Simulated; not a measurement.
**BP (F-43m):S_P, thermodynamic levels from a 54-atom cell**

Aim: at which Fermi levels does S_P in BP (F-43m) change its charge? The model is a cell of 54 host atoms with 1 P taken out and 1 S put in.

Main program and level: unnamed code; place-levels on r2SCAN runs: charge-transition levels and formation energies with image-charge correction and potential alignment at the atomic sites; PAW set soft_1.

**1. The structure**

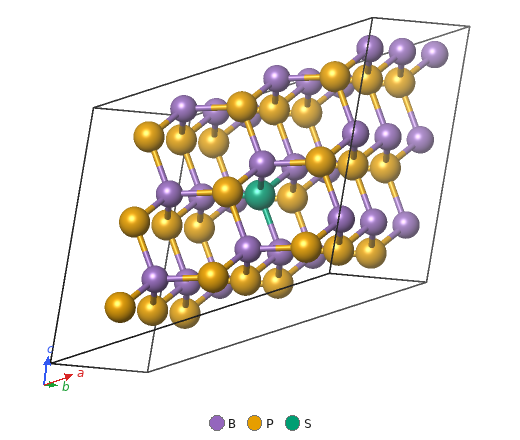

The starting structure, seen slightly off an axis (boron purple, phosphorus orange, sulfur teal).

The cell holds 54 atoms: 27 B, 26 P and 1 S. Cell: a = 9.623 Å, b = 9.623 Å, c = 9.623 Å, α = 60.0°, β = 60.0°, γ = 60.0°. It derives from BP (space group F-43m). Nearest the centre at fractional (0.250, 0.583, 0.583): S10 at 0.00 Å, B35 at 1.96 Å, B29 at 1.96 Å, B17 at 1.96 Å, B33 at 1.96 Å, P28 at 3.21 Å, P14 at 3.21 Å, P6 at 3.21 Å.

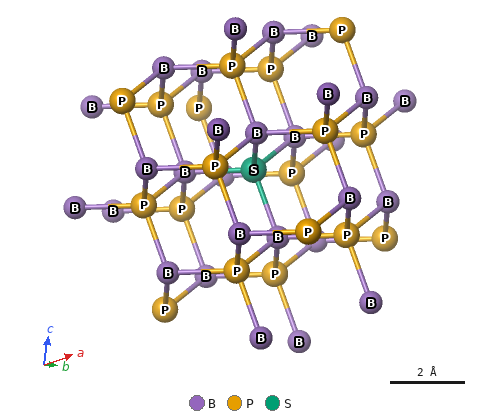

The atoms within 5 Å of the centre.

As a file:

```xyz
54
Lattice="0.0000 6.8046 6.8046 6.8046 0.0000 6.8046 6.8046 6.8046 0.0000" Properties=species:S:1:pos:R:3 pbc="T T T"
B     0.0000    0.0000    0.0000
P     3.4023    3.4023    3.4023
B     2.2682    2.2682    0.0000
P     5.6705    5.6705    3.4023
B     4.5364    4.5364    0.0000
P     7.9386    7.9386    3.4023
B     2.2682    0.0000    2.2682
P     5.6705    3.4023    5.6705
B     4.5364    2.2682    2.2682
S     7.9386    5.6705    5.6705
B     6.8046    4.5364    2.2682
P    10.2068    7.9386    5.6705
B     4.5364    0.0000    4.5364
P     7.9386    3.4023    7.9386
B     6.8046    2.2682    4.5364
P    10.2068    5.6705    7.9386
B     9.0727    4.5364    4.5364
P    12.4750    7.9386    7.9386
B     0.0000    2.2682    2.2682
P     3.4023    5.6705    5.6705
B     2.2682    4.5364    2.2682
P     5.6705    7.9386    5.6705
B     4.5364    6.8046    2.2682
P     7.9386   10.2068    5.6705
B     2.2682    2.2682    4.5364
P     5.6705    5.6705    7.9386
B     4.5364    4.5364    4.5364
P     7.9386    7.9386    7.9386
B     6.8046    6.8046    4.5364
P    10.2068   10.2068    7.9386
B     4.5364    2.2682    6.8046
P     7.9386    5.6705   10.2068
B     6.8046    4.5364    6.8046
P    10.2068    7.9386   10.2068
B     9.0727    6.8046    6.8046
P    12.4750   10.2068   10.2068
B     0.0000    4.5364    4.5364
P     3.4023    7.9386    7.9386
B     2.2682    6.8046    4.5364
P     5.6705   10.2068    7.9386
B     4.5364    9.0727    4.5364
P     7.9386   12.4750    7.9386
B     2.2682    4.5364    6.8046
P     5.6705    7.9386   10.2068
B     4.5364    6.8046    6.8046
P     7.9386   10.2068   10.2068
B     6.8046    9.0727    6.8046
P    10.2068   12.4750   10.2068
B     4.5364    4.5364    9.0727
P     7.9386    7.9386   12.4750
B     6.8046    6.8046    9.0727
P    10.2068   10.2068   12.4750
B     9.0727    9.0727    9.0727
P    12.4750   12.4750   12.4750
```

The host's dielectric constants go in as inputs: 9.31 for the electrons alone, 9.42 with the ions, computed on the host (DFPT, PBEsol, on the r2SCAN cell), and a cell off the functional's own equilibrium shifts the ionic part.

The cell's shortest repeat is 9.6 Å.

**2. The runs of each charge state**

A transition level is the Fermi level at which two charge states cost the same, so each charge needs its own total energy, at its own relaxed structure.

Each atom starts 0.05 Å or so off its site in a random direction: a symmetric start keeps its symmetry, and would miss off-centre moves and Jahn–Teller distortions. Forces are taken on a 2×2×2 shifted mesh. The cell holds 1 electron more than the neutral one, with a uniform background that keeps it neutral on the whole.

The sampling was tested on the host first: at the k-points planned (1x1x1 shifted 0.25 0.25 0.25) its energy lies 0.152 eV an atom from the dense-mesh value, so the final energies take a denser sampling.

One of the inputs; charge, spin and start change from state to state.

Input file qm1.relax/input.yaml:

```yaml
crystal:
  lattice:
    - [0.0, 2.26818541, 2.26818541]
    - [2.26818541, 0.0, 2.26818541]
    - [2.26818541, 2.26818541, 0.0]
  atoms:
    - { symbol: B, position: [0.0, 0.0, 0.0] }
    - { symbol: P, position: [0.75, 0.75, 0.75] }
  supercell: [3, 3, 3]
  defects: [{ substitution: { at: 9, symbol: S } }]
total_charge: -1
basis:
  ecutwfc: 500
  xc_grid: 2
hamiltonian:
  xc: r2scan
  pseudopotentials: { kind: paw, paw: { folder: soft_1 } }
kpoints:
  mp_grid: { grid: [2, 2, 2], shift: [0.5, 0.5, 0.5] }
scf:
  occupations: { method: fixed }
  max_iter: 100
output:
  forces: true
  charged_corrections: { epsilon: 9.31, static_epsilon: 9.42 }
relax:
  f_tol: 0.02
  max_steps: 80
  random_displacement: { amplitude: 0.05, seed: 7743 }
checkpoint:
  write: "../qm1.relax.run"
  compress: false
  write_wavefunctions: true
  write_every: 100000
```

On the command line:

```console
> dft run input.yaml --threads 4 --pin off --max-ram 7536MiB --backend cpu --events-out ev --progress --plain --runs-dir out
```

The run of this state that the levels use, under r2SCAN:

Input file qm1.point/input.yaml:

```yaml
crystal:
  checkpoint: "../qm1.relax.run"
  host: checkpoint
total_charge: -1
basis:
  ecutwfc: 500
  xc_grid: 2
hamiltonian:
  xc: r2scan
  pseudopotentials: { kind: paw, paw: { folder: soft_1 } }
kpoints:
  mp_grid: { grid: [2, 2, 2], shift: [0.5, 0.5, 0.5] }
scf:
  occupations: { method: fixed }
  max_iter: 100
output:
  forces: true
  eigenvalues: true
  charged_corrections:
    epsilon: 9.31
    static_epsilon: 9.42
    defect_position: [0.25, 0.583333, 0.583333]
  eigenstates: { localisation: true }
  populations: true
  band_densities: [{ bands: [v1, v1] }, { bands: [c1, c1] }]
  write_density: true
  write_potential: true
  volumetric_format: npy
checkpoint:
  read: "../qm1.relax.run"
  write: "../qm1.point.run"
  compress: false
  write_wavefunctions: false
  write_every: 100000
```

Relaxations under r2SCAN at a 2×2×2 shifted mesh; times on 4 threads of Arm Neoverse V1, shared host:

```csv
charge,moment (μB),occupations,outcome,steps,largest displacement against the far atoms (Å),time
−1,0,fixed,converged,5,0.05,2.5 min
0,1,fixed,converged,6,0.04,7.1 min
+1,0,fixed,converged,4,0.03,2.1 min
−1,2,fixed,converged,12,0.23,15 min
```

Single points under r2SCAN at a 2×2×2 shifted mesh; times on 4 threads of Arm Neoverse V1, shared host:

```csv
charge,moment (μB),occupations,outcome,time
−1,0,fixed,converged,30 s
0,1,fixed,converged,78 s
+1,0,fixed,converged,30 s
−1,2,fixed,converged,68 s
```

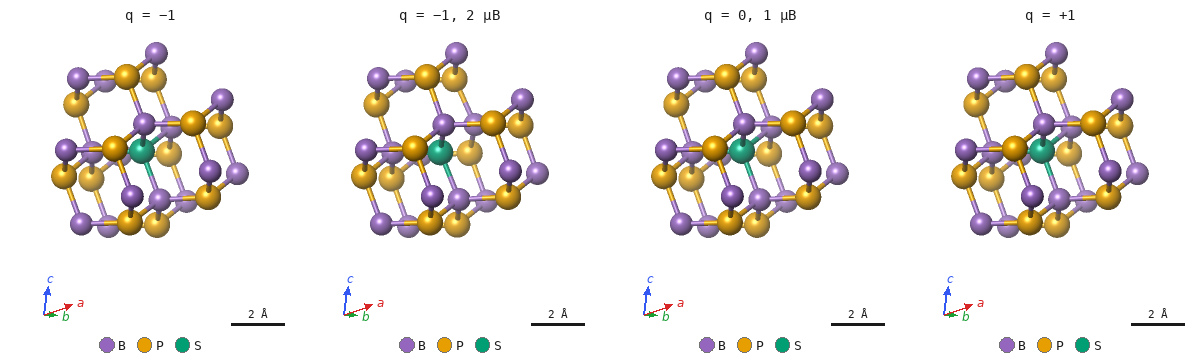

The structures near the centre after relaxation with r2SCAN, by charge.

Distances (Å) from S10 to the nearest atoms after relaxation with r2SCAN:

```csv
charge,moment (μB),1.,2.,3.,4.,5.,6.
−1,0,B 2.00,B 2.01,B 2.01,B 2.01,P 3.20,P 3.20
−1,2,B 1.95,B 1.95,B 1.95,B 2.32,P 3.11,P 3.11
0,1,B 1.99,B 2.00,B 2.00,B 2.00,P 3.21,P 3.21
+1,0,B 1.99,B 1.99,B 1.99,B 1.99,P 3.21,P 3.21
```

**3. Levels against the band edges, r2SCAN**

A charged cell interacts with its images and the background, and its potential has another zero than the host's. place-levels removes the first by a point-charge model, screened by the static dielectric constant since the ions have relaxed around the charge, and the second by comparing potentials at atoms far from the defect.

The host is a run of the defect-free crystal in the same cutoffs, grids and k-points, so that basis and sampling errors cancel in part in the differences. The host is run in a cell of 2 atoms on a matching mesh. Its band edges are searched through the zone by a band path, so the gap is smaller than, or equal to, that on the mesh. Chemical potentials are energies per atom of P (black phosphorus) and S (S12 rings, Pnnm, not the stable S8 form), run with the same functional and cutoff.

Input file levels.point.yaml:

```yaml
host:
  run: host.point.run
states: [qm1.point.run, q0_M1.point.run, qp1.point.run, qm1_M2.point.run]
geometry_from:
  qm1.point.run: qm1.relax.run
  q0_M1.point.run: q0_M1.relax.run
  qp1.point.run: qp1.relax.run
  qm1_M2.point.run: qm1_M2.relax.run
  host.point.run: host.relax.run
chemical_potentials:
  P:
    energy: -759.166194
    dataset: "<sha256 of the dataset>"
  S:
    energy: -905.804739
    dataset: "<sha256 of the dataset>"
epsilon: 9.31
static_epsilon: 9.42
vertical:
  - { from: qm1.point.run, to: qm1.point_neutral.run }
  - { from: qp1.point.run, to: qp1.point_neutral.run }
  - { from: qm1_M2.point.run, to: qm1_M2.point_neutral.run }
```

On the command line:

```console
> dft place-levels levels.point.yaml -- --threads 4 --pin off --max-ram 7536MiB
```

Numbers of over 12 decimals in the logs are rounded to 6 here.

Log:

```text
[... repeated set-up lines and file paths are left out, and long positions are rounded to six places ...]
(+1/0) 1.386 eV above the valence edge, 0.021 eV under the conduction edge
(0/-1) 1.442 eV above the valence edge (+1.770 eV without the band-filling correction), in the conduction band
formation energy of charge +1: +0.605 eV with the Fermi level at the valence edge
formation energy of charge 0: +1.992 eV with the Fermi level at the valence edge
formation energy of charge -1: +3.434 eV with the Fermi level at the valence edge
vertical -1 to 0: no energy, since no alignment is typed
  the change from vertical[0].from (qm1.point.run) to vertical[0].to (qm1.point_neutral.run): by its potential at epsilon 9.31 it stands at 0.243 0.577 0.577, with an rms radius of about 4.8 Å (2.7 2.7 2.7 Å across the planes of the cell's vectors); [...]
vertical +1 to 0: no energy, since no alignment is typed
  the change from vertical[1].from (qp1.point.run) to vertical[1].to (qp1.point_neutral.run): by its potential at epsilon 9.31 it stands at 0.251 0.584 0.583, with an rms radius of about 4.5 Å (2.6 2.6 2.6 Å across the planes of the cell's vectors); [...]
vertical -1 to 0: no energy, since no alignment is typed
  the change from vertical[2].from (qm1_M2.point.run) to vertical[2].to (qm1_M2.point_neutral.run): by its potential at epsilon 9.31 it stands at 0.292 0.624 0.627, with an rms radius of about 2.3 Å (1.3 1.3 1.3 Å across the planes of the cell's vectors); [...]
  edges by r2scan, gap 1.407 eV; the host is sampled to repeats of 19.25 Å
  the defect's cells are sampled to repeats of 19.25 Å, like sampling
  charge +1: -24905.8532 eV with its correction of +0.248 eV, at epsilon 9.42, aligned at sites: -0.0093 eV, mean over 19 atomic sites at or beyond 4.81 Å from the defect at [0.2500, 0.5833, 0.5833], with +0.000000 for the charge's moments and without [...]
  charge 0: +0.000 eV for its dipole among its images, +0.000 omitted
  charge -1: -24884.2382 eV with its correction of +0.124 eV, at epsilon 9.42, aligned at sites: +0.1332 eV, mean over 19 atomic sites at or beyond 4.81 Å from the defect at [0.2500, 0.5833, 0.5833], with +0.000000 for the charge's moments and without [...]
  charge -1: states[3] (qm1_M2.point.run) stands 0.496 eV higher, with a moment of 2.00 μB against 0.00
  of states[2] (qp1.point.run): it parts from the run at its places by a charge that spreads by about 2.6 Å along one vector (1.4 Å or more is wide), by its potential at epsilon 9.31, taken for that of held ions (one typed too small widens it), where the cell [...]
  of states[1] (q0_M1.point.run): its alignment with the host at atomic sites is doubtful: the mean over the far sites moves by -0.1224 eV from their farther parts to their nearer, more than 0.05 eV. [...]
  of states[0] (qm1.point.run): it parts from the run at its places by a charge that spreads by about 2.7 Å along one vector (1.4 Å or more is wide), by its potential at epsilon 9.31, taken for that of held ions (one typed too small widens it), where the cell [...]
  of states[3] (qm1_M2.point.run): its moments are held at its close (magnetization.spin_locking), by a field of 0.067 eV a Bohr magneton, and its energy and levels are of the state that this holds: a run that lets them go can end lower; [...]
  of vertical[0].from (qm1.point.run): it parts from the run at its places by a charge that spreads by about 2.7 Å along one vector (1.4 Å or more is wide), by its potential at epsilon 9.31, taken for that of held ions (one typed too small widens it), where [...]
  of vertical[0].to (qm1.point_neutral.run): stability_check_not_made
  of vertical[1].from (qp1.point.run): it parts from the run at its places by a charge that spreads by about 2.6 Å along one vector (1.4 Å or more is wide), by its potential at epsilon 9.31, taken for that of held ions (one typed too small widens it), where [...]
  of vertical[1].to (qp1.point_neutral.run): stability_check_not_made
  of vertical[2].from (qm1_M2.point.run): its moments are held at its close (magnetization.spin_locking), by a field of 0.067 eV a Bohr magneton, and its energy and levels are of the state that this holds: a run that lets them go can end lower; [...]
  of vertical[2].to (qm1_M2.point_neutral.run): stability_check_not_made
```

Run time: 0.48 s. Hardware: 4 threads of Arm Neoverse V1, shared host.

Levels between the charges placed, in eV above the valence top:

```csv
,gap (eV),(+1/0),(0/−1)
r2SCAN,1.41,1.39,1.44
```

Corrections by state:

```csv
charge,moment (μB),image terms and alignment (eV),band filling (eV),ε used,"over the lowest of its charge, as the program ranks them, band filling apart (eV)"
+1,0.0,0.248,-,9.42,0.000
0,1.0,0.000,-,-,0.000
−1,0.0,0.124,-0.327,9.42,0.000
−1,2.0,0.158,-,9.42,0.496
```

The charged structures listed were also run neutral, and place-levels reads from each pair, by the potential or the spins, how wide the charge is by which they differ; that can be the carrier of either run.

```csv
charge,rms radius (Å),spread where it is widest against the cell (Å),wide from (Å),reading
+1,4.5,2.61,1.36,wide
−1,4.8,2.75,1.36,wide
```

The neutral runs of these pairs need not share the spin of the lowest neutral state, and very wide values only mean spread over the cell.

From the program's caveats on the states, each cut to its opening words:

- charge +1: it parts from the run at its places by a charge that spreads by about 2.6 Å along one vector (1.4 Å or more is wide), by its potential at epsilon 9.31, taken [...]
- charge +1: its alignment with the host at atomic sites is doubtful: the mean over the far sites moves by -0.1245 eV from their farther parts to their nearer, more than [...]
- charge 0 (1 μB): its alignment with the host at atomic sites is doubtful: the mean over the far sites moves by -0.1224 eV from their farther parts to their nearer, more than [...]
- charge 0 (1 μB), −1 (2 μB): flagged: stability check not made
- charge −1: it parts from the run at its places by a charge that spreads by about 2.7 Å along one vector (1.4 Å or more is wide), by its potential at epsilon 9.31, taken [...]
- charge −1: a band-filling correction moves a carrier to the host's band edge, which changes its energy by -0.327 eV
- charge −1: its alignment with the host at atomic sites is doubtful: the mean over the far sites moves by -0.1311 eV from their farther parts to their nearer, more than [...]
- charge −1 (2 μB): its moments are held at its close (magnetization.spin_locking), by a field of 0.067 eV a Bohr magneton, and its energy and levels are of the state that this [...]
- charge −1 (2 μB): filled levels lie above empty ones at the fixed electron count

The host's formation energy from the elements is -0.484 eV per atom; it sets how far the chemical potentials can move.

Limit set by the element alone; other compounds of these elements are not counted. Chemical potentials from the elements' reference states: B 0.00 eV, P -0.97 eV, S 0.00 eV. Formation energies (B-rich), with the Fermi level at the valence top and at the conduction bottom (gap 1.41 eV):

```csv
charge,at valence top (eV),at conduction bottom (eV),correction included (eV)
+1,-0.36,1.04,0.25
0,1.02,1.02,0.00
−1,2.47,1.06,-0.20
```

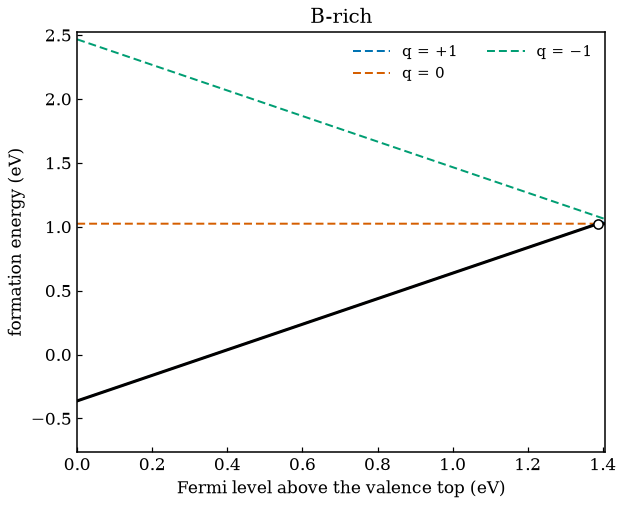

Formation energy against Fermi level; the thick line follows the lowest charge state and circles mark the transition levels.

Limit set by the element alone; other compounds of these elements are not counted. Chemical potentials from the elements' reference states: P 0.00 eV, B -0.97 eV, S 0.00 eV. Formation energy by charge state (P-rich; gap 1.41 eV):

```csv
charge,at valence top (eV),at conduction bottom (eV),correction included (eV)
+1,0.61,2.01,0.25
0,1.99,1.99,0.00
−1,3.43,2.03,-0.20
```

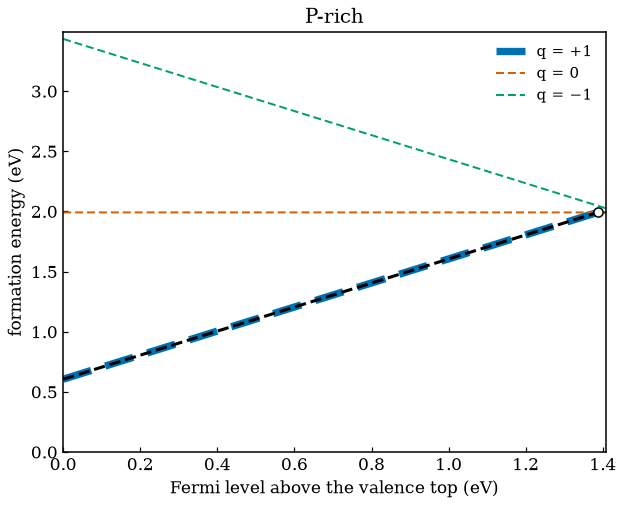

Formation energy against Fermi level; the thick line follows the lowest charge state and circles mark the transition levels.

The charge transition levels (eV, zero at the valence-band top of the host):

```csv
,conduction bottom,valence top
S_P,1.41,0.00
```

```csv
,level,energy (eV)
S_P,(+1/0),1.39
S_P,(0/−1),1.44
```

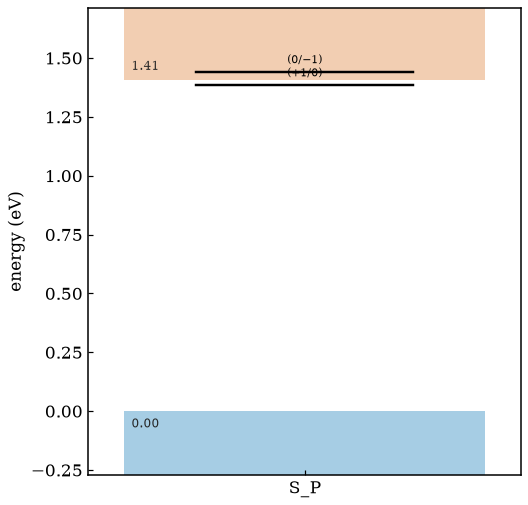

Charge transition levels. Shaded: valence and conduction bands.

**4. What came out**

```yaml
gap_of_the_host: 1.41 eV (r2SCAN)
level_plus_1_over_0: 1.39 eV above the valence top
level_0_minus_1: 1.44 eV above the valence top, past the conduction bottom (1.77 eV above the valence top without the band-filling term)
lowest_of_the_charges_placed_just_above_the_valence_top_0p02_ev: +1
lowest_of_the_charges_placed_just_below_the_conduction_bottom_0p02_ev: 0
lowest_formation_energy_at_mid_gap_of_the_charges_run_b_rich: 0.34 eV
lowest_formation_energy_at_mid_gap_of_the_charges_run_p_rich: 1.31 eV
```

In words: Of the charges placed (−1, 0 and +1), the lowest changes at 1.39 eV (+1/0) above the valence top, in a gap of 1.41 eV. (+1/0) lies nearer to a band edge than the share of the finite-size correction in it (0.25 eV), and that correction holds for a localised charge alone. (+1/0) lies 0.02 eV from a band edge, less than the doubt on such levels. Charges above +1 were not placed, so these runs say nothing of levels that involve them. States placed: +1 at 0 μB; 0 at 1 μB; −1 at 0 μB and 2 μB. Other spin states or structures, where not listed, weren't placed. The program finds carriers beyond a band edge of the host and adds a band-filling term at charge −1 (-0.33 eV); steps to such a charge show no bound level, and a defect level inside a band would be read the same way. S is taken at its element; compounds, which aren't counted here, bound the chemical potentials and would shift these formation energies. The program doubts the alignment of potentials for at least one state, a sign that the cell is small. Keep in mind: r2SCAN makes the gap too small and tends to spread out bound carriers.

[Logs are printed without paths, hosts, clocks, repeated set-up lines and the standing remarks that a program may print on its own settings, such as how far it seeks lower states.]

[Hosts, paths, dates, database ids (printed as entryN), source tags and the programs' standing remarks are cut or masked in the printed files.]

[Where a table of states has a column of steps, it counts the stored structures, which are thinned; the runs took as many ionic steps or more.]

[A defect's name tells the site on which it was built; relaxed atoms can leave that site.]

[For some hosts the program warned that the k-mesh of the response run may be too coarse for force constants and the static dielectric constant; such warnings are not shown here.]
